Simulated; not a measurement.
# Spinning sidebands of ¹³C in Na₃CoCPO₇

Na₃CoCPO₇ (space group P2₁, No. 4). Its Co ions each carry a spin of 3/2, and some of their spin density reaches the other nuclei. That density was computed with PBEsol (U = 3.3 eV on Co), relaxed atoms and all moments parallel, and scaled down to the polarisation that a field gives above the ordering temperature, as S(S + 1)/(T − θ), with θ set to zero, which leaves the size of the shifts rough. The spread of the sidebands comes from the dipole fields of the ions. The spectra are drawn for 9.4 T (100.7 MHz) and 298 K, with lines of a set width; real ones are often much broader and then run together.

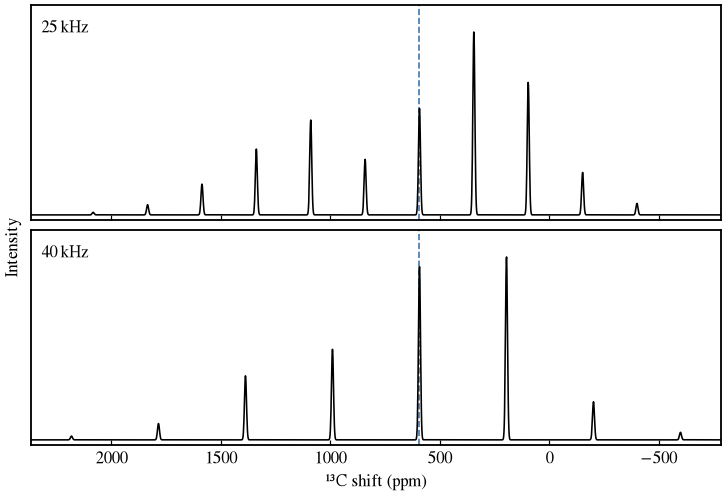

The isotropic line stands at 592 ppm (dashed) in both spectra. All others are sidebands, 248 ppm apart at 25 kHz and 397 ppm at 40 kHz, so they move when the rate changes and give themselves away. At 25 kHz a sideband is even stronger than the isotropic line. Orbital shifts and those from an anisotropic g aren't included. The moment is taken as spin alone, though Co in this state can carry an orbital part. The structure is taken as given: this run doesn't tell whether it is the form that the compound takes at room conditions.

Measured cost: 88 s on 4 threads of Intel Xeon 6975P-C (Granite Rapids), shared host (SCF and fields at the nuclei, PBEsol+U, spin-polarised, Na3CoPCO7, 26 atoms, k-mesh 4×4×3, cutoff 420 eV).
